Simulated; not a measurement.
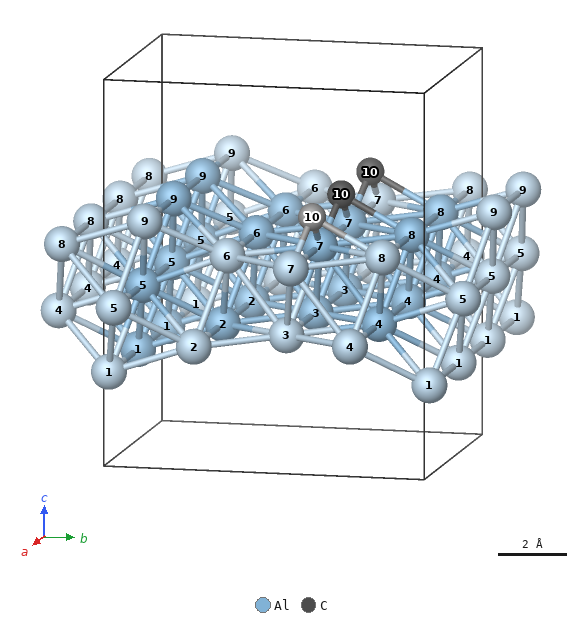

Fig. 1: The structure as given in the input (ball-and-stick view of the 2 × 1 repeat of the cell, with the vacuum cut short, seen slightly off an axis; neighbours outside the cell are drawn fainter; atoms are numbered from 1 in the order of the input). An atom can appear more than once, as a periodic image.

Geometry relaxation of Al9C (part 1 of 2)

System: Al9C (slab, 10 atoms in the cell).
Method: DFT LDA, scalar-relativistic, plane waves, PAW, no spin polarisation.

The structure derives from a Materials Project entry. The input holds or restrains some coordinates. Forces given for the steps count only the free coordinates. Figures and captions count atoms from 1; the log counts them from 0 in places.

Input
```yaml
crystal:
  lattice:
    - [2.8145688077, 0.0, 0.0]
    - [-1.4072844038, 9.5638121907, 0.0]
    - [0.0, 0.0, 20.2131796324]
  atoms:
    - { symbol: Al, position: [0.5324782732, 0.0649565463, 0.1978906868] }
    - { symbol: Al, position: [0.671010887, 0.342021774, 0.2464768408] }
    - { symbol: Al, position: [0.2987174098, 0.5974348195, 0.2561940715] }
    - { symbol: Al, position: [0.9264239325, 0.852847865, 0.2659113023] }
    - { symbol: Al, position: [0.0641063182, 0.1277752554, 0.3147099093] }
    - { symbol: Al, position: [0.2001412467, 0.4041316573, 0.3697860201] }
    - { symbol: Al, position: [0.8288276907, 0.659366965, 0.3773128599] }
    - { symbol: Al, position: [0.4528647851, 0.911110547, 0.3861247138] }
    - { symbol: Al, position: [0.5927282718, 0.1815329162, 0.4310642754] }
    - { symbol: C, position: [1.3427282718, 0.6815329162, 0.4393625745] }
basis:
  ecutwfc: 420
kpoints:
  mp_grid: { grid: [10, 3, 1] }
hamiltonian:
  xc: lda
scf:
  occupations: { method: gaussian, width: 0.1 }
output:
  forces: true
  eigenvalues: true
  write_density: true
  write_potential: true
  elf: true
  volumetric_format: npy
relax:
  adjacent_minimum: "off"
  f_tol: 0.025
  max_steps: 16
  constraints: [{ sites: [0, 1, 2, 3, 4, 5, 6, 7, 8] }, { sites: [9], fix: xy }]
efield:
  axis: 3
  dipole_correction: true
  ramp_width: 0.04
```

Command:
```bash
dft run input.yaml --threads 1 --pin off --max-ram 3072MiB --backend cpu --events-out ev --progress --plain --runs-dir out
```

The program's output
```
Engine: dft, x86_64-unknown-linux-gnu
Pseudopotentials: kind: paw
Pseudopotential: Al, paw, valence charge 3, recommended cutoff 420 eV (normal), Al.paw
Pseudopotential: C, paw, valence charge 4, recommended cutoff 420 eV (normal), C.paw
Functional definition: SPW92
  exchange = slater_x
  correlation = pw_c
Crystal: 10 atoms, lattice volume = 544.099 Å³
Basis set: ecut = 420 eV, 10649 PW (Γ)
Bands: 26, of which v1, the nominal top of the filled ones, is band 16 counted from 1 (15 counted from 0)
Symmetry: 1 space group operations
Space group: P1 (ITA 1), of the structure as read, at distance tolerance 8.2e-5 Å
k-points: 16 of 30 (time reversal used)
Non-local potential: Al, projectors of the file, l = 0: 2, l = 1: 2, l = 2: 1
Non-local potential: C, projectors of the file, l = 0: 2, l = 1: 2, l = 2: 1
PAW form: soft (Blöchl's): semilocal exchange-correlation on the pseudo side does not see the compensation charge
PAW frozen core: Al, regenerated for the run's functional, and the local potential with it (the file was generated under x = pbe(κ = 0.804, μ = 0.2195149727645171), c = pbe(β = 0.06672455060314922))
PAW frozen core: C, regenerated for the run's functional, and the local potential with it (the file was generated under x = pbe(κ = 0.804, μ = 0.2195149727645171), c = pbe(β = 0.06672455060314922))
PAW one-centre angular grid: Al, 110 points (default); XC on 64 Gauss nodes
PAW one-centre angular grid: C, 110 points (default); XC on 64 Gauss nodes
Initial density: superposition of atomic densities (neutral atoms: chi_scale 0, normalization atom), corrected by the library's trained network
Initial wavefunctions: pseudopotential atomic-orbital guess
Functional: x = slater, c = lda
SCF iter   1: F=—  HF=-4851.795049 eV  |F-HF|=—  |Δ(HF+E_count)|=         —  Δρ=4.26e-3  dr2=1.01e0  ethr=1.77e-3  p=-0.207 e·Å  D=-6.90e-2 V/Å  ΔV_dip=1.39 eV  dr2_dipole=3.65e-1  V_vac-E_F(+/−)=5.40/4.01 eV  ⟨swp⟩=10.9  Hψ=3074  notcnv=0
efield: sawtooth ramp at fractional position 0.7986 (placed from the atoms, in the widest stretch of the axis that holds none; the zero of the levels goes with the place), width 0.0400; the density the first Hamiltonian is built on has a dipole p = -0.207 e·Å; the dipole correction subtracts the counter field D = -6.90e-2 V/Å, which shifts the + side's vacuum level by +1.39 eV against the − side's; the planar-averaged density in the ramp window peaks in size at 1.2e-5 e/Å³
preconditioner: auto → LDOS  [metal: Δε(μ)=0.070 eV  Ē_g=6.319 eV  σ=0.100 eV  W_gap=0.37  n_scr=46 (ndim 8)  ℏωp=8.9 eV  f_vac=0.571  D(μ)=3.58/eV (n_scr^D=16)  β→1.0]
SCF iter   2: F=—  HF=-4851.739234 eV  |F-HF|=—  |Δ(HF+E_count)|=   5.58e-2  Δρ=2.01e-3  dr2=1.75e-1  ethr=1.77e-3  p=-0.123 e·Å  D=-4.09e-2 V/Å  ΔV_dip=0.83 eV  dr2_dipole=5.55e-2  V_vac-E_F(+/−)=5.26/4.44 eV  ⟨swp⟩=1.8  Hψ=561  notcnv=0  defer=45
SCF iter   3: F=—  HF=-4851.729053 eV  |F-HF|=—  |Δ(HF+E_count)|=   1.02e-2  Δρ=5.48e-4  dr2=8.59e-3  ethr=5.63e-4  p=-0.149 e·Å  D=-4.96e-2 V/Å  ΔV_dip=1.00 eV  dr2_dipole=2.18e-3  V_vac-E_F(+/−)=5.35/4.35 eV  ⟨swp⟩=1.7  Hψ=375  notcnv=0  defer=60
SCF iter   4: F=—  HF=-4851.728910 eV  |F-HF|=—  |Δ(HF+E_count)|=   1.43e-4  Δρ=9.53e-5  dr2=2.75e-4  ethr=2.77e-5  p=-0.147 e·Å  D=-4.90e-2 V/Å  ΔV_dip=0.99 eV  dr2_dipole=8.02e-5  V_vac-E_F(+/−)=5.35/4.36 eV  ⟨swp⟩=1.1  Hψ=432  notcnv=0  defer=59
iter 5 did not close the SCF: its close was put off for the readings that it lacked (scf_convergence_deferred on its scf_iter line)
SCF iter   5: F=-4851.728916 eV  HF=-4851.728918 eV  |F-HF|=2.27e-6  |Δ(HF+E_count)|=   8.00e-6  Δρ=2.34e-5  dr2=7.79e-6  ethr=8.88e-7  p=-0.146 e·Å  D=-4.87e-2 V/Å  ΔV_dip=0.98 eV  dr2_dipole=1.60e-7  V_vac-E_F(+/−)=5.35/4.36 eV  ⟨swp⟩=2.1  Hψ=595  notcnv=0  defer=59
SCF iter   6: F=-4851.728922 eV  HF=-4851.728922 eV  |F-HF|=6.86e-8  |Δ(HF+E_count)|=   3.18e-6  Δρ=7.30e-6  dr2=7.23e-7  ethr=2.51e-8  p=-0.146 e·Å  D=-4.87e-2 V/Å  ΔV_dip=0.98 eV  dr2_dipole=1.24e-8  V_vac-E_F(+/−)=5.35/4.36 eV  ⟨swp⟩=21.7  Hψ=4565  notcnv=0
SCF 1 converged in 6 iterations: F = -4851.728922 eV  dr2 = 7.23e-7
  greatest PAW one-centre occupation: 0.713 electrons in one spin orbital (limit 2), on the C atom at site 9 (counted from 0), in its partial waves of l = 0
relax step   1: F+E_penalty+E_count = -4851.72892154 eV  Δ(F+E_penalty+E_count) = +0.000e0 eV  max|allowed force component| = 1.024e-1 eV/Å  Δτ_max = 0.0000 Å  (6 SCF iters, dr2 threshold 1.56e-5 eV, accepted)
Initial density: handed on by an earlier stage of this run
Initial wavefunctions: those handed on with the density
iter 1 solved again at ethr=9.10e-7 eV; its pass at ethr=3.10e-3 eV (dr2=2.82e-4 eV) is discarded
SCF iter   1: F=—  HF=-4851.729245 eV  |F-HF|=—  |Δ(HF+E_count)|=         —  Δρ=1.30e-4  dr2=2.82e-4  ethr=9.10e-7  p=-0.146 e·Å  D=-4.87e-2 V/Å  ΔV_dip=0.98 eV  dr2_dipole=1.44e-5  V_vac-E_F(+/−)=5.35/4.36 eV  ⟨swp⟩=1.0  Hψ=1216  notcnv=0
efield: sawtooth ramp at fractional position 0.7986 (handed on by an earlier solve), width 0.0400; the density the first Hamiltonian is built on has a dipole p = -0.146 e·Å; the dipole correction subtracts the counter field D = -4.87e-2 V/Å, which shifts the + side's vacuum level by +0.98 eV against the − side's; the planar-averaged density in the ramp window peaks in size at 1.4e-7 e/Å³
preconditioner: auto → LDOS  [metal: Δε(μ)=0.043 eV  Ē_g=6.333 eV  σ=0.100 eV  W_gap=0.24  n_scr=46 (ndim 8)  ℏωp=8.9 eV  f_vac=0.569  D(μ)=3.49/eV (n_scr^D=16)  β→1.0]
SCF iter   2: F=—  HF=-4851.729211 eV  |F-HF|=—  |Δ(HF+E_count)|=   3.40e-5  Δρ=9.96e-5  dr2=1.20e-4  ethr=9.08e-7  p=-0.147 e·Å  D=-4.88e-2 V/Å  ΔV_dip=0.99 eV  dr2_dipole=7.25e-6  V_vac-E_F(+/−)=5.35/4.36 eV  ⟨swp⟩=2.0  Hψ=595  notcnv=0
SCF iter   3: F=—  HF=-4851.729206 eV  |F-HF|=—  |Δ(HF+E_count)|=   5.02e-6  Δρ=1.63e-5  dr2=4.48e-6  ethr=3.86e-7  p=-0.147 e·Å  D=-4.88e-2 V/Å  ΔV_dip=0.99 eV  dr2_dipole=3.46e-7  V_vac-E_F(+/−)=5.35/4.36 eV  ⟨swp⟩=2.1  Hψ=575  notcnv=0
SCF iter   4: F=-4851.729206 eV  HF=-4851.729206 eV  |F-HF|=3.65e-8  |Δ(HF+E_count)|=   2.93e-7  Δρ=3.29e-6  dr2=1.71e-7  ethr=2.11e-9  p=-0.147 e·Å  D=-4.88e-2 V/Å  ΔV_dip=0.99 eV  dr2_dipole=1.55e-9  V_vac-E_F(+/−)=5.35/4.36 eV  ⟨swp⟩=17.0  Hψ=3783  notcnv=0
SCF 2 converged in 4 iterations: F = -4851.729206 eV  dr2 = 1.71e-7
relax step   2: F+E_penalty+E_count = -4851.72920633 eV  Δ(F+E_penalty+E_count) = -2.848e-4 eV  max|allowed force component| = 6.984e-2 eV/Å  Δτ_max = 0.0033 Å  (4 SCF iters, dr2 threshold 6.55e-7 eV, accepted)
SCF iter   1: F=—  HF=-4851.729586 eV  |F-HF|=—  |Δ(HF+E_count)|=         —  Δρ=2.81e-4  dr2=1.33e-3  ethr=4.22e-5  p=-0.147 e·Å  D=-4.88e-2 V/Å  ΔV_dip=0.99 eV  dr2_dipole=6.90e-5  V_vac-E_F(+/−)=5.35/4.36 eV  ⟨swp⟩=1.4  Hψ=680  notcnv=0
efield: sawtooth ramp at fractional position 0.7986 (handed on by an earlier solve), width 0.0400; the density the first Hamiltonian is built on has a dipole p = -0.147 e·Å; the dipole correction subtracts the counter field D = -4.88e-2 V/Å, which shifts the + side's vacuum level by +0.99 eV against the − side's; the planar-averaged density in the ramp window peaks in size at 1.3e-7 e/Å³
preconditioner: auto → LDOS  [metal: Δε(μ)=0.040 eV  Ē_g=6.330 eV  σ=0.100 eV  W_gap=0.22  n_scr=46 (ndim 8)  ℏωp=8.9 eV  f_vac=0.569  D(μ)=3.47/eV (n_scr^D=16)  β→1.0]
SCF iter   2: F=—  HF=-4851.729448 eV  |F-HF|=—  |Δ(HF+E_count)|=   1.37e-4  Δρ=2.11e-4  dr2=5.45e-4  ethr=4.30e-6  p=-0.148 e·Å  D=-4.91e-2 V/Å  ΔV_dip=0.99 eV  dr2_dipole=3.45e-5  V_vac-E_F(+/−)=5.36/4.36 eV  ⟨swp⟩=2.1  Hψ=783  notcnv=0
SCF iter   3: F=—  HF=-4851.729408 eV  |F-HF|=—  |Δ(HF+E_count)|=   4.01e-5  Δρ=3.11e-5  dr2=1.71e-5  ethr=1.76e-6  p=-0.148 e·Å  D=-4.91e-2 V/Å  ΔV_dip=0.99 eV  dr2_dipole=1.42e-6  V_vac-E_F(+/−)=5.35/4.36 eV  ⟨swp⟩=2.2  Hψ=573  notcnv=0
SCF iter   4: F=—  HF=-4851.729444 eV  |F-HF|=—  |Δ(HF+E_count)|=   3.56e-5  Δρ=6.28e-6  dr2=5.86e-7  ethr=5.51e-8  p=-0.148 e·Å  D=-4.91e-2 V/Å  ΔV_dip=0.99 eV  dr2_dipole=1.16e-11  V_vac-E_F(+/−)=5.35/4.36 eV  ⟨swp⟩=2.1  Hψ=602  notcnv=0
SCF iter   5: F=-4851.729444 eV  HF=-4851.729444 eV  |F-HF|=7.11e-8  |Δ(HF+E_count)|=   3.79e-7  Δρ=1.81e-6  dr2=2.01e-8  ethr=3.23e-10  p=-0.148 e·Å  D=-4.91e-2 V/Å  ΔV_dip=0.99 eV  dr2_dipole=2.70e-10  V_vac-E_F(+/−)=5.35/4.36 eV  ⟨swp⟩=17.8  Hψ=3665  notcnv=0
SCF 3 converged in 5 iterations: F = -4851.729444 eV  dr2 = 2.01e-8
relax step   3: F+E_penalty+E_count = -4851.72944413 eV  Δ(F+E_penalty+E_count) = -2.378e-4 eV  max|allowed force component| = 2.713e-3 eV/Å  Δτ_max = 0.0071 Å  (5 SCF iters, accepted)
```

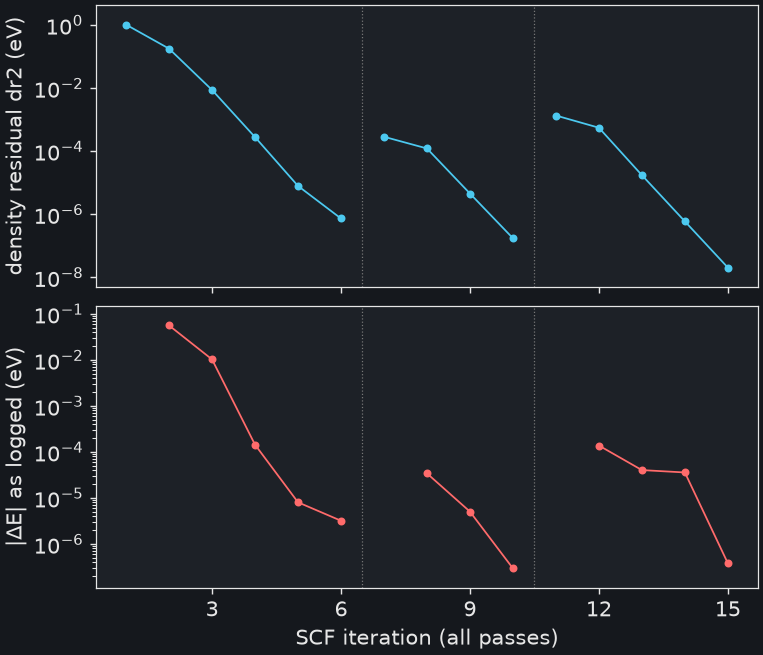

Fig. 2: Convergence of the self-consistent field: density residual dr2 and size of the energy change against the SCF iteration. The dotted lines part the SCF passes of the relaxation: geometry steps, rejected trials and re-solves on a re-selected basis. The passes take 6, 4 and 5 iterations.

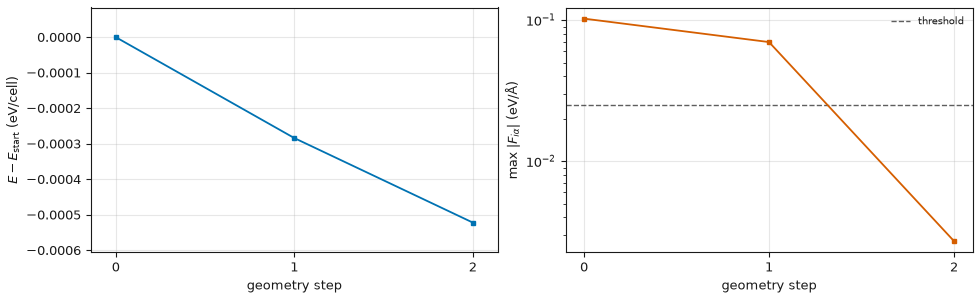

Fig. 3: Progress of the restrained relaxation, step by step (the first geometry is step 0 here and step 1 in the log). The energy falls by 0.5 meV per cell of the calculation in 2 geometry steps. Largest force component: 0.1 eV/Å at the start, 0.0027 eV/Å at the end. The largest move is that of C10, 0.010 Å. Al stays in place. The cell doesn't change. Among the contacts that change: Al7–C10 1.891 → 1.898 Å, Al8–C10 2.445 → 2.450 Å. (Atoms are counted from 1 in the order of the input.)

The LDA relaxation behind this (10 atoms in its input) took 24 s of wall time on one thread of AMD EPYC 9R45 (Zen 5), with a peak memory of 0.63 GiB. The host was shared, so the time is rough. The program was a development build.
